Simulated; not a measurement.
# Si₂NH (singlet): PBE, r2SCAN, PBE0, B3LYP, wB97M-V, B2PLYP over vertical spin and charge gaps and displaced geometries, cc-pVDZ, part 2 of 3

Gaussian basis; cc-pVDZ, all electrons in the functionals, frozen cores in the correlation of double hybrids and RPA.

**14. PBE0, charge 1, doublet**

Input file in.yaml:

```yaml
crystal:
  periodic: [false, false, false]
  atoms:
    - {symbol: N, position_ang: [0.000000, -0.058160, 2.214672]}
    - {symbol: Si, position_ang: [0.000000, 0.085636, 0.645153]}
    - {symbol: Si, position_ang: [0.000000, -0.107473, -1.688146]}
    - {symbol: H, position_ang: [0.000000, 1.416707, -1.713659]}
basis:
  gaussian: {orbitals: cc-pVDZ}
total_charge: 1
magnetization: {spin_polarized: true, initial_magnetization: 1}
hamiltonian: {xc: {name: PBE0}}
output: {forces: true, orbitals: {seedname: orbitals}}
```

Command:

```console
> dft run in.yaml --threads 1 --pin off --events-out ev --progress --plain --max-ram 2393MiB
```

Standard output:

```text
Functional definition: PBE0
  name "PBE0"
  cite "Adamo & Barone, J. Chem. Phys. 110, 6158 (1999) doi:10.1063/1.478522"
  cite "Perdew, Burke & Ernzerhof, Phys. Rev. Lett. 77, 3865 (1996) doi:10.1103/PhysRevLett.77.3865"
  parent pbe
  parameter a = 0.25
  parameter kappa = 0.804
  parameter beta = 0.06672455060314922
  exchange = (1 - a)*pbe_x(kappa = kappa, mu = beta*pi^2/3) + a*exact_x
  correlation = pbe_c(beta = beta)
549 factors; integrals over basis functions are off by at most 1.3e-3 eV
mean field evaluation 1: about -17203.5018 eV, gradient 7.6e1 eV
mean field evaluation 2: about -16903.4239 eV, gradient 1.4e2 eV
mean field evaluation 4: about -17197.0768 eV, gradient 6.0e1 eV
mean field evaluation 8: about -17239.1624 eV, gradient 1.0e0 eV
mean field evaluation 16: about -17239.2664 eV, gradient 1.1e-1 eV
mean field evaluation 32: about -17239.2680 eV, gradient 2.0e-4 eV
mean field -17239.26800201 eV, -633.5314138784 hartree, gradient 1.5e-5 eV, S^2 0.820729; 4 other end points of the search recorded, 0 dependent functions left out
the calculation of the forces begins
reference -17239.26802377 eV, -633.5314146779 hartree; 18, 17 occupied and 37, 38 virtual orbitals, 549 factors
Total energy: -17239.26802377 eV, -633.5314146779 hartree
Atom 0 at     0.000000    -0.058160     2.214672 Å, force     0.000000    -0.368401     3.757146 eV/Å
Atom 1 at     0.000000     0.085636     0.645153 Å, force    -0.000000     0.508582    -3.135404 eV/Å
Atom 2 at     0.000000    -0.107473    -1.688146 Å, force     0.000000    -0.322636    -0.729615 eV/Å
Atom 3 at     0.000000     1.416707    -1.713659 Å, force     0.000000     0.182455     0.107873 eV/Å
Dipole moment:    -0.000000     0.089291    -0.883162 e Å
```

Wall time 4.8 s (1 thread of Arm Neoverse V2, shared host).

From the report: ⟨S²⟩ of the determinant 0.821 (pure doublet: 0.75).

From charge 0, singlet: +208.0 kcal/mol.

The fields below are evaluated on a grid from the run's orbitals.

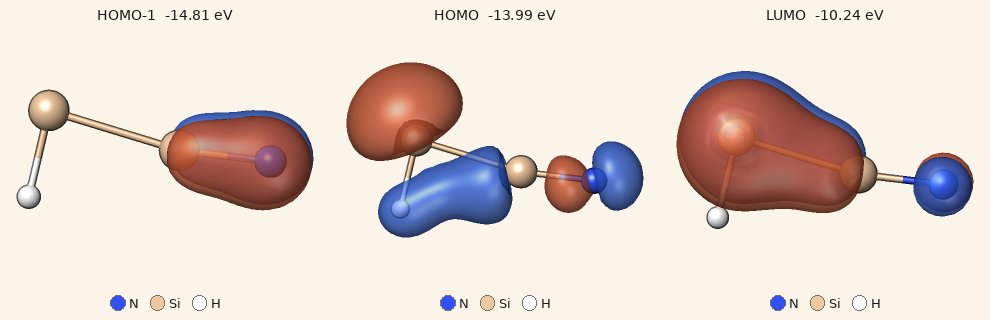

Frontier orbitals at PBE0/cc-pVDZ (alpha spin); each surface holds 70 % of the orbital's density, blue and red mark the sign.

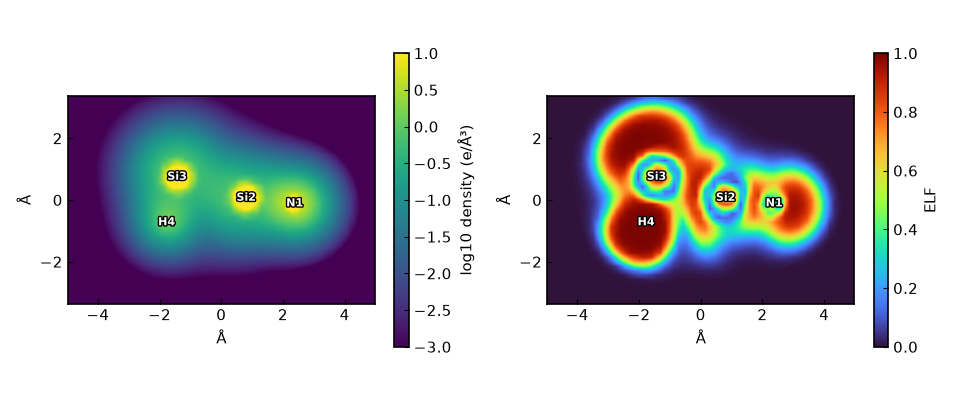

Density (left) and ELF (right) in a plane through or near 4 of the atoms.

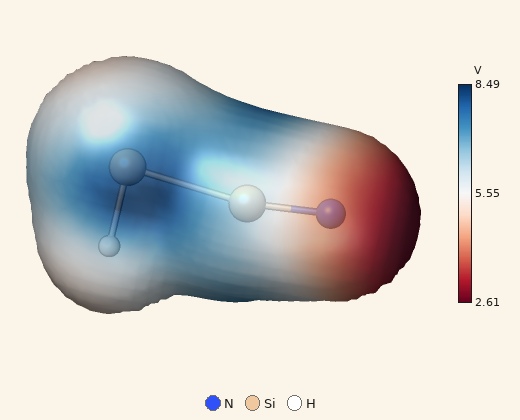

Electrostatic potential on the surface of density 0.002 e/bohr³; red is low, blue high. It runs from 2.61 V near N1 to 8.49 V near Si3.

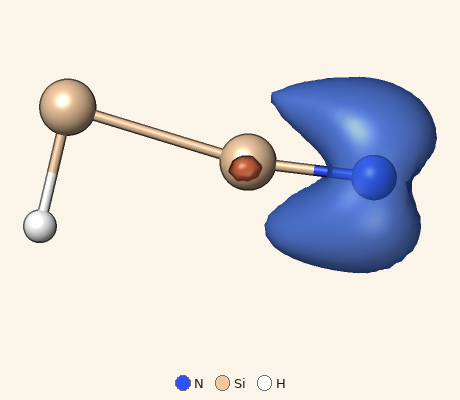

Spin density at ±0.05 e/Å³ (alpha excess blue, beta excess red).

**15. PBE0, displaced geometry v1**

Input file in.yaml:

```yaml
crystal:
  periodic: [false, false, false]
  atoms:
    - {symbol: N, position_ang: [-0.017478, -0.068544, 2.240625]}
    - {symbol: Si, position_ang: [-0.018311, 0.059109, 0.659952]}
    - {symbol: Si, position_ang: [0.029653, -0.074690, -1.715960]}
    - {symbol: H, position_ang: [-0.073124, 1.386676, -1.711670]}
basis:
  gaussian: {orbitals: cc-pVDZ}
magnetization: {spin_polarized: true, initial_magnetization: 0}
hamiltonian: {xc: {name: PBE0}}
output: {orbitals: {seedname: orbitals}}
```

Launched as before.

Standard output, cut to the lines that bear on the results:

```text
Functional definition: PBE0
  name "PBE0"
  cite "Adamo & Barone, J. Chem. Phys. 110, 6158 (1999) doi:10.1063/1.478522"
  cite "Perdew, Burke & Ernzerhof, Phys. Rev. Lett. 77, 3865 (1996) doi:10.1103/PhysRevLett.77.3865"
  parent pbe
[...]
549 factors; integrals over basis functions are off by at most 1.3e-3 eV
[...]
mean field -17248.24655663 eV, -633.8613696746 hartree, gradient 3.6e-6 eV, S^2 0.327795; 7 other end points of the search recorded, 0 dependent functions left out
reference -17248.24657925 eV, -633.8613705059 hartree; 18, 18 occupied and 37, 37 virtual orbitals, 549 factors
Total energy: -17248.24657925 eV, -633.8613705059 hartree
```

Wall time 7 s (1 thread of Arm Neoverse V2, shared host).

From the report: ⟨S²⟩ of the determinant 0.328 (pure singlet: 0.00).

From charge 0, singlet: +1.0 kcal/mol.

Orbitals, density, ELF and potential are computed afterwards from the orbital file.

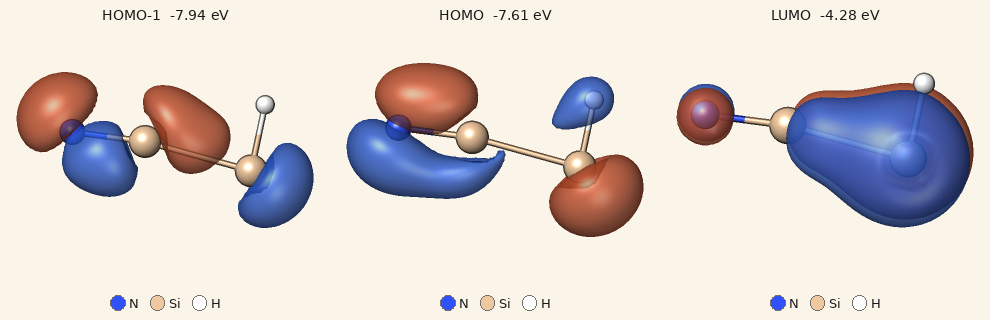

Frontier orbitals at PBE0/cc-pVDZ (alpha spin); each surface holds 70 % of the orbital's density, blue and red mark the sign.

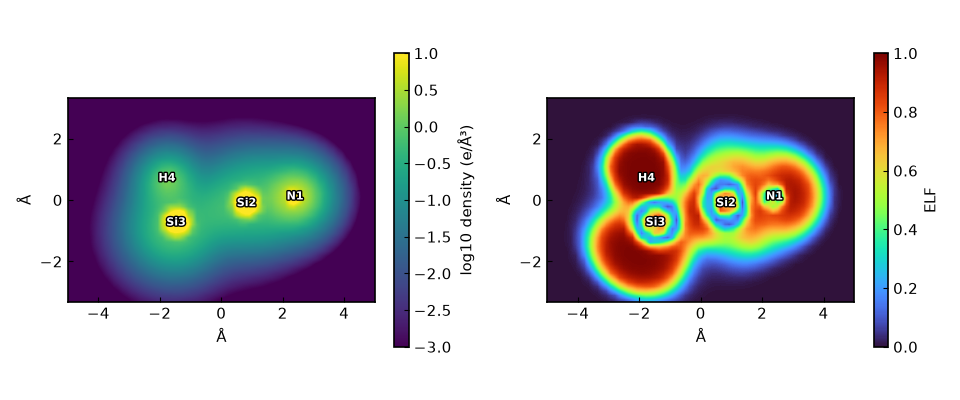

Density (left) and ELF (right) in a plane through or near 4 of the atoms.

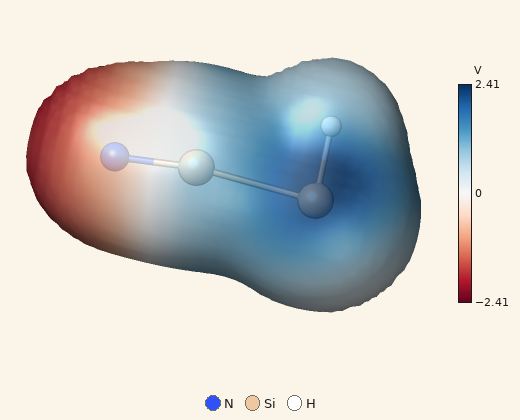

Electrostatic potential on the surface of density 0.002 e/bohr³; red is low, blue high. It runs from -1.86 V near N1 to 2.41 V near Si3.

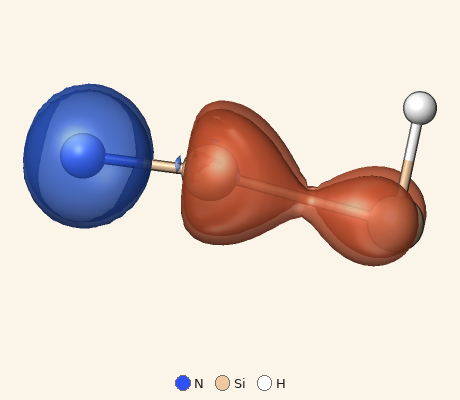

Spin density at ±0.03 e/Å³ (alpha excess blue, beta excess red).

**16. PBE0, displaced geometry v2**

Input file in.yaml:

```yaml
crystal:
  periodic: [false, false, false]
  atoms:
    - {symbol: N, position_ang: [0.099942, -0.050852, 2.208445]}
    - {symbol: Si, position_ang: [-0.064933, 0.101317, 0.650520]}
    - {symbol: Si, position_ang: [0.011688, -0.124215, -1.690960]}
    - {symbol: H, position_ang: [0.094796, 1.344695, -1.698259]}
basis:
  gaussian: {orbitals: cc-pVDZ}
magnetization: {spin_polarized: true, initial_magnetization: 0}
hamiltonian: {xc: {name: PBE0}}
output: {orbitals: {seedname: orbitals}}
```

The command is unchanged.

Standard output, cut to the lines that bear on the results:

```text
Functional definition: PBE0
  name "PBE0"
  cite "Adamo & Barone, J. Chem. Phys. 110, 6158 (1999) doi:10.1063/1.478522"
  cite "Perdew, Burke & Ernzerhof, Phys. Rev. Lett. 77, 3865 (1996) doi:10.1103/PhysRevLett.77.3865"
  parent pbe
[...]
549 factors; integrals over basis functions are off by at most 1.2e-3 eV
[...]
mean field -17248.23912729 eV, -633.8610966515 hartree, gradient 9.1e-6 eV, S^2 0.316314; 7 other end points of the search recorded, 0 dependent functions left out
reference -17248.23915002 eV, -633.8610974869 hartree; 18, 18 occupied and 37, 37 virtual orbitals, 549 factors
Total energy: -17248.23915002 eV, -633.8610974869 hartree
```

It took 6.5 s on 1 thread of Arm Neoverse V2, shared host.

From the report: ⟨S²⟩ of the determinant 0.316 (pure singlet: 0.00).

From charge 0, singlet: +1.1 kcal/mol.

**17. B3LYP, charge 0, singlet**

Input file in.yaml:

```yaml
crystal:
  periodic: [false, false, false]
  atoms:
    - {symbol: N, position_ang: [0.000000, -0.058160, 2.214672]}
    - {symbol: Si, position_ang: [0.000000, 0.085636, 0.645153]}
    - {symbol: Si, position_ang: [0.000000, -0.107473, -1.688146]}
    - {symbol: H, position_ang: [0.000000, 1.416707, -1.713659]}
basis:
  gaussian: {orbitals: cc-pVDZ}
magnetization: {spin_polarized: true, initial_magnetization: 0}
hamiltonian: {xc: {name: B3LYP}}
```

Same command.

Standard output, cut to the lines that bear on the results:

```text
Functional definition: B3LYP
  name "B3LYP"
  cite "Stephens, Devlin, Chabalowski & Frisch, J. Phys. Chem. 98, 11623 (1994) doi:10.1021/j100096a001"
  cite "Becke, Phys. Rev. A 38, 3098 (1988) doi:10.1103/PhysRevA.38.3098"
  cite "Lee, Yang & Parr, Phys. Rev. B 37, 785 (1988) doi:10.1103/PhysRevB.37.785"
  cite "Vosko, Wilk & Nusair, Can. J. Phys. 58, 1200 (1980) doi:10.1139/p80-159"
[...]
549 factors; integrals over basis functions are off by at most 1.3e-3 eV
[...]
mean field -17257.80509443 eV, -634.2126394599 hartree, gradient 2.1e-5 eV, S^2 0.159922; 5 other end points of the search recorded, 0 dependent functions left out
reference -17257.80530594 eV, -634.2126472326 hartree; 18, 18 occupied and 37, 37 virtual orbitals, 549 factors
Total energy: -17257.80530594 eV, -634.2126472326 hartree
```

Wall time 4.8 s (1 thread of Arm Neoverse V2, shared host).

From the report: ⟨S²⟩ of the determinant 0.160 (pure singlet: 0.00).

**18. B3LYP, charge 0, triplet**

in.yaml, as its differences from that of step 17:

```diff
@@ -9,3 +9,3 @@
   gaussian: {orbitals: cc-pVDZ}
-magnetization: {spin_polarized: true, initial_magnetization: 0}
+magnetization: {spin_polarized: true, initial_magnetization: 2}
 hamiltonian: {xc: {name: B3LYP}}
```

The command is unchanged.

Standard output, cut to the lines that bear on the results:

```text
Functional definition: B3LYP
  name "B3LYP"
  cite "Stephens, Devlin, Chabalowski & Frisch, J. Phys. Chem. 98, 11623 (1994) doi:10.1021/j100096a001"
  cite "Becke, Phys. Rev. A 38, 3098 (1988) doi:10.1103/PhysRevA.38.3098"
  cite "Lee, Yang & Parr, Phys. Rev. B 37, 785 (1988) doi:10.1103/PhysRevB.37.785"
  cite "Vosko, Wilk & Nusair, Can. J. Phys. 58, 1200 (1980) doi:10.1139/p80-159"
[...]
549 factors; integrals over basis functions are off by at most 1.3e-3 eV
[...]
mean field -17257.01557818 eV, -634.1836252727 hartree, gradient 1.4e-5 eV, S^2 2.061700; 5 other end points of the search recorded, 0 dependent functions left out
reference -17257.01578957 eV, -634.1836330412 hartree; 19, 17 occupied and 36, 38 virtual orbitals, 549 factors
Total energy: -17257.01578957 eV, -634.1836330412 hartree
```

Wall time 4.3 s (1 thread of Arm Neoverse V2, shared host).

From the report: ⟨S²⟩ of the determinant 2.062 (pure triplet: 2.00).

From charge 0, singlet: +18.2 kcal/mol.

**19. B3LYP, charge 1, doublet**

in.yaml, as its differences from that of step 18:

```diff
@@ -9,3 +9,4 @@
   gaussian: {orbitals: cc-pVDZ}
-magnetization: {spin_polarized: true, initial_magnetization: 2}
+total_charge: 1
+magnetization: {spin_polarized: true, initial_magnetization: 1}
 hamiltonian: {xc: {name: B3LYP}}
```

Same command.

Standard output, cut to the lines that bear on the results:

```text
Functional definition: B3LYP
  name "B3LYP"
  cite "Stephens, Devlin, Chabalowski & Frisch, J. Phys. Chem. 98, 11623 (1994) doi:10.1021/j100096a001"
  cite "Becke, Phys. Rev. A 38, 3098 (1988) doi:10.1103/PhysRevA.38.3098"
  cite "Lee, Yang & Parr, Phys. Rev. B 37, 785 (1988) doi:10.1103/PhysRevB.37.785"
  cite "Vosko, Wilk & Nusair, Can. J. Phys. 58, 1200 (1980) doi:10.1139/p80-159"
[...]
549 factors; integrals over basis functions are off by at most 1.3e-3 eV
[...]
mean field -17248.79044253 eV, -633.8813571130 hartree, gradient 7.7e-6 eV, S^2 0.796025; 4 other end points of the search recorded, 0 dependent functions left out
reference -17248.79064650 eV, -633.8813646085 hartree; 18, 17 occupied and 37, 38 virtual orbitals, 549 factors
Total energy: -17248.79064650 eV, -633.8813646085 hartree
```

It took 4 s on 1 thread of Arm Neoverse V2, shared host.

From the report: ⟨S²⟩ of the determinant 0.796 (pure doublet: 0.75).

From charge 0, singlet: +207.9 kcal/mol.

**20. B3LYP, displaced geometry v1**

Input file in.yaml:

```yaml
crystal:
  periodic: [false, false, false]
  atoms:
    - {symbol: N, position_ang: [-0.017478, -0.068544, 2.240625]}
    - {symbol: Si, position_ang: [-0.018311, 0.059109, 0.659952]}
    - {symbol: Si, position_ang: [0.029653, -0.074690, -1.715960]}
    - {symbol: H, position_ang: [-0.073124, 1.386676, -1.711670]}
basis:
  gaussian: {orbitals: cc-pVDZ}
magnetization: {spin_polarized: true, initial_magnetization: 0}
hamiltonian: {xc: {name: B3LYP}}
```

Launched as before.

Standard output, cut to the lines that bear on the results:

```text
Functional definition: B3LYP
  name "B3LYP"
  cite "Stephens, Devlin, Chabalowski & Frisch, J. Phys. Chem. 98, 11623 (1994) doi:10.1021/j100096a001"
  cite "Becke, Phys. Rev. A 38, 3098 (1988) doi:10.1103/PhysRevA.38.3098"
  cite "Lee, Yang & Parr, Phys. Rev. B 37, 785 (1988) doi:10.1103/PhysRevB.37.785"
  cite "Vosko, Wilk & Nusair, Can. J. Phys. 58, 1200 (1980) doi:10.1139/p80-159"
[...]
549 factors; integrals over basis functions are off by at most 1.3e-3 eV
[...]
mean field -17257.77573866 eV, -634.2115606551 hartree, gradient 1.7e-5 eV, S^2 0.163306; 7 other end points of the search recorded, 0 dependent functions left out
reference -17257.77595080 eV, -634.2115684513 hartree; 18, 18 occupied and 37, 37 virtual orbitals, 549 factors
Total energy: -17257.77595080 eV, -634.2115684513 hartree
```

It took 5.5 s on 1 thread of Arm Neoverse V2, shared host.

From the report: ⟨S²⟩ of the determinant 0.163 (pure singlet: 0.00).

From charge 0, singlet: +0.7 kcal/mol.

**21. B3LYP, displaced geometry v2**

Input file in.yaml:

```yaml
crystal:
  periodic: [false, false, false]
  atoms:
    - {symbol: N, position_ang: [0.099942, -0.050852, 2.208445]}
    - {symbol: Si, position_ang: [-0.064933, 0.101317, 0.650520]}
    - {symbol: Si, position_ang: [0.011688, -0.124215, -1.690960]}
    - {symbol: H, position_ang: [0.094796, 1.344695, -1.698259]}
basis:
  gaussian: {orbitals: cc-pVDZ}
magnetization: {spin_polarized: true, initial_magnetization: 0}
hamiltonian: {xc: {name: B3LYP}}
```

Same command.

Standard output, cut to the lines that bear on the results:

```text
Functional definition: B3LYP
  name "B3LYP"
  cite "Stephens, Devlin, Chabalowski & Frisch, J. Phys. Chem. 98, 11623 (1994) doi:10.1021/j100096a001"
  cite "Becke, Phys. Rev. A 38, 3098 (1988) doi:10.1103/PhysRevA.38.3098"
  cite "Lee, Yang & Parr, Phys. Rev. B 37, 785 (1988) doi:10.1103/PhysRevB.37.785"
  cite "Vosko, Wilk & Nusair, Can. J. Phys. 58, 1200 (1980) doi:10.1139/p80-159"
[...]
549 factors; integrals over basis functions are off by at most 1.2e-3 eV
[...]
mean field -17257.76143949 eV, -634.2110351704 hartree, gradient 5.1e-6 eV, S^2 0.146849; 7 other end points of the search recorded, 0 dependent functions left out
reference -17257.76165218 eV, -634.2110429867 hartree; 18, 18 occupied and 37, 37 virtual orbitals, 549 factors
Total energy: -17257.76165218 eV, -634.2110429867 hartree
```

Run time: 6 s. Hardware: 1 thread of Arm Neoverse V2, shared host.

From the report: ⟨S²⟩ of the determinant 0.147 (pure singlet: 0.00).

From charge 0, singlet: +1.0 kcal/mol.

**22. wB97M-V, charge 0, singlet**

Input file in.yaml:

```yaml
crystal:
  periodic: [false, false, false]
  atoms:
    - {symbol: N, position_ang: [0.000000, -0.058160, 2.214672]}
    - {symbol: Si, position_ang: [0.000000, 0.085636, 0.645153]}
    - {symbol: Si, position_ang: [0.000000, -0.107473, -1.688146]}
    - {symbol: H, position_ang: [0.000000, 1.416707, -1.713659]}
basis:
  gaussian: {orbitals: cc-pVDZ}
magnetization: {spin_polarized: true, initial_magnetization: 0}
hamiltonian: {xc: {name: wB97M-V}}
output: {orbitals: {seedname: orbitals}}
```

Same command.

Standard output, cut to the lines that bear on the results:

```text
Functional definition: wB97M-V
  name "wB97M-V"
  cite "Mardirossian & Head-Gordon, J. Chem. Phys. 144, 214110 (2016) doi:10.1063/1.4952647"
  cite "Becke, J. Chem. Phys. 107, 8554 (1997) doi:10.1063/1.475007"
  cite "Vydrov & Van Voorhis, J. Chem. Phys. 133, 244103 (2010) doi:10.1063/1.3521275"
  # Of w^i u^j: cxij and so on, Table III.
[...]
  gx(w, u) = 1 - cx + cx01*u + cx10*w
[...]
549 factors; integrals over basis functions are off by at most 1.3e-3 eV
176 factors; integrals over basis functions are off by at most 1.0e-5 eV
[...]
mean field -17255.16639687 eV, -634.1156691132 hartree, gradient 9.8e-6 eV, S^2 0.118632; 5 other end points of the search recorded, 0 dependent functions left out
reference -17255.16643078 eV, -634.1156703592 hartree; 18, 18 occupied and 37, 37 virtual orbitals, 549 factors
Total energy: -17255.16643078 eV, -634.1156703592 hartree
```

It took 25 s on 1 thread of Arm Neoverse V2, shared host.

From the report: ⟨S²⟩ of the determinant 0.119 (pure singlet: 0.00).

**23. wB97M-V, charge 0, triplet**

in.yaml, as its differences from that of step 22:

```diff
@@ -9,3 +9,3 @@
   gaussian: {orbitals: cc-pVDZ}
-magnetization: {spin_polarized: true, initial_magnetization: 0}
+magnetization: {spin_polarized: true, initial_magnetization: 2}
 hamiltonian: {xc: {name: wB97M-V}}
```

The command is unchanged.

Standard output, cut to the lines that bear on the results:

```text
Functional definition: wB97M-V
  name "wB97M-V"
  cite "Mardirossian & Head-Gordon, J. Chem. Phys. 144, 214110 (2016) doi:10.1063/1.4952647"
  cite "Becke, J. Chem. Phys. 107, 8554 (1997) doi:10.1063/1.475007"
  cite "Vydrov & Van Voorhis, J. Chem. Phys. 133, 244103 (2010) doi:10.1063/1.3521275"
  # Of w^i u^j: cxij and so on, Table III.
[...]
  gx(w, u) = 1 - cx + cx01*u + cx10*w
[...]
549 factors; integrals over basis functions are off by at most 1.3e-3 eV
176 factors; integrals over basis functions are off by at most 1.0e-5 eV
[...]
mean field -17254.33105843 eV, -634.0849709917 hartree, gradient 8.3e-6 eV, S^2 2.033153; 3 other end points of the search recorded, 0 dependent functions left out
reference -17254.33109158 eV, -634.0849722098 hartree; 19, 17 occupied and 36, 38 virtual orbitals, 549 factors
Total energy: -17254.33109158 eV, -634.0849722098 hartree
```

Run time: 20 s. Hardware: 1 thread of Arm Neoverse V2, shared host.

From the report: ⟨S²⟩ of the determinant 2.033 (pure triplet: 2.00).

From charge 0, singlet: +19.3 kcal/mol.

**24. wB97M-V, charge 1, doublet**

in.yaml, as its differences from that of step 23:

```diff
@@ -9,4 +9,5 @@
   gaussian: {orbitals: cc-pVDZ}
-magnetization: {spin_polarized: true, initial_magnetization: 2}
+total_charge: 1
+magnetization: {spin_polarized: true, initial_magnetization: 1}
 hamiltonian: {xc: {name: wB97M-V}}
-output: {orbitals: {seedname: orbitals}}
+output: {forces: true, orbitals: {seedname: orbitals}}
```

The command is unchanged.

Standard output:

```text
Functional definition: wB97M-V
  name "wB97M-V"
  cite "Mardirossian & Head-Gordon, J. Chem. Phys. 144, 214110 (2016) doi:10.1063/1.4952647"
  cite "Becke, J. Chem. Phys. 107, 8554 (1997) doi:10.1063/1.475007"
  cite "Vydrov & Van Voorhis, J. Chem. Phys. 133, 244103 (2010) doi:10.1063/1.3521275"
  # Of w^i u^j: cxij and so on, Table III.
  parameter omega = 0.3/bohr
  parameter cx = 0.15
  parameter cx01 = 1.007
  parameter cx10 = 0.259
  parameter css00 = 0.443
  parameter css04 = -1.437
  parameter css10 = -4.535
  parameter css20 = -3.390
  parameter css43 = 4.278
  parameter cos00 = 1.000
  parameter cos10 = 1.358
  parameter cos20 = 2.924
  parameter cos21 = -8.812
  parameter cos60 = -1.390
  parameter cos61 = 9.142
  parameter b = 6.0
  parameter c = 0.01
  gx(w, u) = 1 - cx + cx01*u + cx10*w
  gss(w, u) = css00 + css04*u^4 + css10*w + css20*w^2 + css43*w^4*u^3
  gos(w, u) = cos00 + cos10*w + (cos20 + cos21*u)*w^2 + (cos60 + cos61*u)*w^6
  exchange = spin_sum(e_x_unif_sr(omega)*gx(b97_w, b97_u_x)) + cx*exact_x_sr(omega) + exact_x_lr(omega)
  correlation = spin_sum(e_c_pw_mod_same_spin*gss(b97_w, b97_u_same))
      + integral(e_c_pw_mod_opposite_spin*gos(b97_w_opposite, b97_u_opposite)) + vv10(b, c)
549 factors; integrals over basis functions are off by at most 1.3e-3 eV
176 factors; integrals over basis functions are off by at most 1.0e-5 eV
mean field evaluation 1: about -17214.4216 eV, gradient 7.2e1 eV
mean field evaluation 2: about -16987.6005 eV, gradient 1.4e2 eV
mean field evaluation 4: about -17242.3325 eV, gradient 2.1e1 eV
mean field evaluation 8: about -17246.1847 eV, gradient 7.9e-1 eV
mean field evaluation 16: about -17246.3402 eV, gradient 1.8e-1 eV
mean field evaluation 32: about -17246.3512 eV, gradient 1.6e-3 eV
mean field -17246.35118327 eV, -633.7917159884 hartree, gradient 1.3e-5 eV, S^2 0.782290; 4 other end points of the search recorded, 0 dependent functions left out
the calculation of the forces begins
reference -17246.35121790 eV, -633.7917172610 hartree; 18, 17 occupied and 37, 38 virtual orbitals, 549 factors
Total energy: -17246.35121790 eV, -633.7917172610 hartree
Atom 0 at     0.000000    -0.058160     2.214672 Å, force    -0.000000    -0.307124     3.184063 eV/Å
Atom 1 at     0.000000     0.085636     0.645153 Å, force     0.000000     0.536642    -2.182853 eV/Å
Atom 2 at     0.000000    -0.107473    -1.688146 Å, force     0.000000    -0.285997    -1.208912 eV/Å
Atom 3 at     0.000000     1.416707    -1.713659 Å, force    -0.000000     0.056479     0.207702 eV/Å
Dipole moment:    -0.000000     0.092977    -0.919863 e Å
```

Run time: 21 s. Hardware: 1 thread of Arm Neoverse V2, shared host.

From the report: ⟨S²⟩ of the determinant 0.782 (pure doublet: 0.75).

From charge 0, singlet: +203.3 kcal/mol.

(Continued in part 3 of 3.)
